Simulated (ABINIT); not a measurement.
# A GW chain in ABINIT: Ag3SI (R3), part 3 of 3

Wanted: ground state, empty states, screening and self-energy for Ag3SI (R3).

ABINIT 10.8.3; LDA and many-body steps on it, plane waves. Known limits of the many-body steps: not at the basis limit; mesh may overstate the screening; d shell near the gap, gap tends to lie low; no spin-orbit coupling; coarse k mesh.

So far. Step 4 (Empty states on the mesh, 2×2×2 mesh, 191 bands): On this mesh the gap is 0.520 eV. Step 5 (Screening, 2×2×2 mesh, 175 bands, screening to 130.6 eV): Local fields lower ε∞ by 8 %. On a Γ-centred mesh this coarse the value itself is usually too large, while a short band sum pulls it down.

### Step 6. Self-energy, 2×2×2 mesh, 175 bands, screening to 130.6 eV

The self-energy is evaluated for the states that the input lists, and the levels follow from it, in one-shot runs by the linearised quasiparticle equation.

This step: G0W0 on LDA, plane waves, norm-conserving pseudopotentials.

File run.abi:

```
acell 3*1.0 Angstrom
rprim 
  3.441686693909 1.987058739195 2.810125418200
  -3.441686693909 1.987058739195 2.810125418200
  0.000000000000 -3.974117478390 2.810125418200
ntypat 3
znucl 47 16 53
natom 5
typat 1 1 1 2 3
xred 
  0.530000000000 0.889500000000 0.017500000000
  0.017500000000 0.530000000000 0.889500000000
  0.889500000000 0.017500000000 0.530000000000
  0.031900000000 0.031900000000 0.031900000000
  0.500000000000 0.500000000000 0.500000000000
pp_dirpath "pseudos"
pseudos "Ag.upf, S.upf, I.upf"
ecut 39
ngkpt 2 2 2
nshiftk 1
shiftk 0 0 0
kptopt 1
chksymbreak 0
istwfk *1
occopt 1
irdwfk 1
optdriver 4
nband 175
gwcalctyp 0
ecutsigx 39
symsigma 1
nkptgw 2
kptgw 
  0.5000000000 0.5000000000 0.0000000000
  0.0000000000 0.0000000000 0.0000000000
bdgw 
  34 37
  34 38
ecuteps 4.8
irdscr 1
ppmodel 1
indata_prefix "in"
outdata_prefix "out"
tmpdata_prefix "tmp"
```

Started as:

```console
OMP_NUM_THREADS=1 mpirun -n 4 abinit run.abi > log
```

Numbers of over 12 decimals in the logs are rounded to 6 here.

The log of the run:

```text
.Version 10.8.3 of ABINIT. v10.8.2 released Aug 2026.

 Symmetries : space group R3 (#146); Bravais hR (rhombohedral)
[... echo of the input left out ...]
== DATASET  1 ==================================================================
-   mpi_nproc: 4, omp_nthreads: 1 (-1 if OMP is not activated)

--- !DatasetInfo
iteration_state: {dtset: 1, }
dimensions: {natom: 5, nkpt: 4, mband: 175, nsppol: 1, nspinor: 1, nspden: 1, mpw: 9104, }
cutoff_energies: {ecut:  39.0, pawecutdg:  -1.0, }
electrons: {nelect:   7.00000000E+01, charge:   0.00000000E+00, occopt:   1.00000000E+00, tsmear:   1.00000000E-02, }

 SIGMA: Calculation of the GW corrections

 Based on a program developped by R.W. Godby, V. Olevano, G. Onida, and L. Reining.
 Incorporated in ABINIT by V. Olevano, G.-M. Rignanese, and M. Torrent.
.Using double precision arithmetic ; gwpc =  8

[... cell and pseudopotentials left out ...]
--------------------------------------------------------------------------------

 ==== K-mesh for the wavefunctions ====
 Number of points in the irreducible wedge :     4
[... list of points left out ...]
 Together with  3 symmetry operations and time-reversal symmetry
 yields     8 points in the full Brillouin Zone.

 ==== Q-mesh for screening function ====
 Number of points in the irreducible wedge :     4
[... list of points left out ...]
 Together with  3 symmetry operations and time-reversal symmetry
 yields     8 points in the full Brillouin Zone.

 vcoul_init : cutoff-mode = AUXILIARY_FUNCTION
 q-points for optical limit:   1
     1)      0.000010    0.000020    0.000030
 setmesh: FFT mesh size selected  =    54x   54x   54
          total number of points  =       157464

 Number of electrons calculated from density =   70.0000; Expected =   70.0000
 average of density, n =  0.089959
 r_s =    1.3845
 omega_plasma =   28.9319 [eV]

 === KS Band Gaps ===
  >>>> For spin  1
   Minimum direct gap =   0.9086 [eV], located at k-point      :   0.0000  0.0000  0.0000
   Fundamental gap    =   0.5201 [eV], Top of valence bands at :   0.5000  0.5000  0.0000
                                       Bottom of conduction at :   0.0000  0.0000  0.0000
 SIGMA fundamental parameters:
 PLASMON POLE MODEL  1
 number of plane-waves for SigmaX                 9045
 number of plane-waves for SigmaC and W            389
 number of plane-waves for wavefunctions          9045
 number of bands                                   175
 number of independent spin polarizations            1
 number of spinorial components                      1
 number of k-points in IBZ                           4
 number of q-points in IBZ                           4
 number of symmetry operations                       3
 number of k-points in BZ                            8
 number of q-points in BZ                            8
 number of frequencies for dSigma/dE                 9
 frequency step for dSigma/dE [eV]                0.25
 number of omega for Sigma on real axis              0
 max omega for Sigma on real axis  [eV]           0.00
 zcut for avoiding poles [eV]                     0.10

 EPSILON^-1 parameters (SCR file):
 dimension of the eps^-1 matrix on file            389
 dimension of the eps^-1 matrix used               389
 number of plane-waves for wavefunctions          9045
 number of bands                                   175
 number of q-points in IBZ                           4
 number of frequencies                               2
 number of real frequencies                          1
 number of imag frequencies                          1

 matrix elements of self-energy operator (all in [eV])

 Perturbative Calculation

--- !SelfEnergy_ee
iteration_state: {dtset: 1, }
kpoint     : [   0.500,    0.500,    0.000, ]
spin       : 1
KS_gap     :    1.735
QP_gap     :    2.459
Delta_QP_KS:    0.724
data: !SigmaeeData |
     Band     E0 <VxcDFT>   SigX SigC(E0)      Z dSigC/dE  Sig(E)    E-E0       E
       34   5.124 -17.014 -20.202   3.055   0.787  -0.271 -17.119  -0.105   5.019
       35   5.429 -16.609 -19.545   2.821   0.789  -0.267 -16.700  -0.090   5.339
       36   7.164 -13.054  -8.591  -3.677   0.806  -0.240 -12.421   0.634   7.798
       37   7.589 -10.989  -6.745  -3.647   0.815  -0.227 -10.502   0.486   8.075

--- !SelfEnergy_ee
iteration_state: {dtset: 1, }
kpoint     : [   0.000,    0.000,    0.000, ]
spin       : 1
KS_gap     :    0.909
QP_gap     :    1.607
Delta_QP_KS:    0.698
data: !SigmaeeData |
     Band     E0 <VxcDFT>   SigX SigC(E0)      Z dSigC/dE  Sig(E)    E-E0       E
       34   5.041 -17.073 -20.501   3.246   0.785  -0.274 -17.216  -0.143   4.898
       35   5.041 -17.073 -20.501   3.246   0.785  -0.274 -17.216  -0.143   4.898
       36   5.950 -14.812 -11.280  -2.834   0.796  -0.256 -14.256   0.556   6.505
       37   7.617 -12.824  -8.326  -3.694   0.811  -0.233 -12.172   0.652   8.269
       38   7.617 -12.824  -8.326  -3.694   0.811  -0.233 -12.172   0.652   8.269

== END DATASET(S) ==============================================================
================================================================================

 -outvars: echo values of variables after computation  --------
           etotal      0.0000000000E+00
            nband         175
             nkpt           4
          spgroup         146
 [... the other variables as echoed above ...]

 Calculation completed.
```

The job ended after 21 s (4 MPI ranks of Arm Neoverse V1, shared host; peak memory 1.1 GiB).

This step gave:

```yaml
g0w0_gap_on_the_points_computed: 1.166 eV
starting_gap_on_the_mesh: 0.5200 eV
k_of_the_valence_top: 0.5, 0.5, 0
k_of_the_conduction_bottom: 0, 0, 0
z_at_the_valence_top: 0.789
z_at_the_conduction_bottom: 0.796
least_direct_g0w0_gap_on_the_computed_points: 1.607 eV
```

The gap on the mesh goes from 0.52 eV to 1.17 eV, a correction of +0.65 eV.

Limits: finite bands, cutoff and mesh; d shell near the gap, gap tends to lie low; no spin-orbit coupling; coarse k mesh. v1 is the top filled band, c1 the lowest empty one. The levels before and after the correction (eV, zero at the valence-band top of each column):

```csv
,conduction bottom,valence top
Kohn-Sham,0.52,0.00
G0W0,1.17,0.00
```

```csv
,level,energy (eV)
Kohn-Sham,(0.5 0.5 0) v2,-0.306
Kohn-Sham,(0.5 0.5 0) v1,0.000
Kohn-Sham,(0.5 0.5 0) c1,1.735
Kohn-Sham,(0.5 0.5 0) c2,2.159
Kohn-Sham,Γ v2-v1,-0.389
Kohn-Sham,Γ c1,0.520
Kohn-Sham,Γ c2-c3,2.187
G0W0,(0.5 0.5 0) v2,-0.320
G0W0,(0.5 0.5 0) v1,0.000
G0W0,(0.5 0.5 0) c1,2.459
G0W0,(0.5 0.5 0) c2,2.736
G0W0,Γ v2-v1,-0.441
G0W0,Γ c1,1.166
G0W0,Γ c2-c3,2.930
```

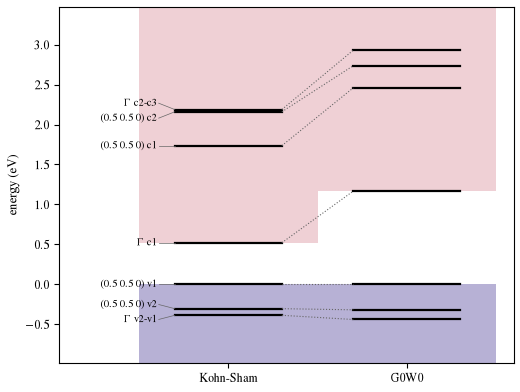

Levels before and after the correction. Shaded: valence and conduction bands.

### Step 7. Where the time went

Times are wall times on 4 MPI ranks of Arm Neoverse V1, shared host, good to a factor of about two.

```csv
step,time,share,memory (GiB)
ground state,86 s,22 %,0.45
bands along the symmetry lines,2.4 min,37 %,0.64
empty states on the mesh,78 s,20 %,0.49
screening,60 s,15 %,1.4
self-energy,21 s,5 %,1.1
```

### Step 8. Outcome

* LDA gap: 0.48 eV, indirect
* G0W0 gap on the mesh: 1.17 eV
* G0W0 gap over the zone (rigid shift): 1.13 eV
* GW settings: 2×2×2 mesh, 175 bands, screening to 130.6 eV, Godby-Needs plasmon pole
* known limits: not at the basis limit; mesh may overstate the screening; d shell near the gap, gap tends to lie low; no spin-orbit coupling; coarse k mesh

What this shows: G0W0 moves the gap on the mesh from 0.52 eV to 1.17 eV (+0.65 eV), with Z of 0.79 and 0.80 at the edges. The mesh misses the band edges by 0.04 eV in all; a rigid shift gives 1.13 eV for the zone. Local fields lower the RPA ε∞ on this mesh from 29.58 to 27.33; a Γ-centred mesh this coarse tends to raise both, most where the direct gap is narrow, while a short band sum lowers them. Only 2 of the mesh's irreducible points were corrected, so a valley elsewhere could overtake. The dearest step here is «bands along the symmetry lines». Bands and cutoff are finite, so the gap is not at the basis limit. The miss can reach some tenths of an eV and take either sign; the mesh is an error of its own. In the G0W0 run levels were corrected at 2 k points alone, so a gap called «on the mesh» is the least over those, and an edge elsewhere would be missed. The 2×2×2 mesh is coarse for this cell, which bears on the long-range parts of exchange and screening. The RPA ε∞ on this mesh reaches over 25; with a narrow direct gap a coarse mesh can overstate it, and the correction is then too small. A d shell, filled or nearly so, lies near the gap. One-shot GW converges very slowly in bands there, not always from below, and on a semilocal start the gap tends to come out low; starts rich in exact exchange can overshoot instead. The many-body steps are scalar-relativistic: spin-orbit coupling is not in them.

[Paths, hosts, dates, memory and timing lines, banners, echoed tables and standing remarks are left out of the program output.]

[Logs are printed without paths, hosts, clocks, repeated set-up lines and the standing remarks that a program may print on its own settings, such as how far it seeks lower states.]

[Runs of the session that timed out or met a known fault of the program may be left out.]

[Hosts, paths, dates, database ids (printed as entryN), source tags and the programs' standing remarks are cut or masked in the printed files.]

[G0W0 gaps are taken among the corrected bands and points alone; a level outside them can change the order at an edge.]

[Where the unnamed code stands beside ABINIT at settings called matched, ABINIT's density can come from a denser mesh and the files from another edition; pairs whose starting gaps differed by over 0.03 eV were left out, so agreement reads better than it is.]
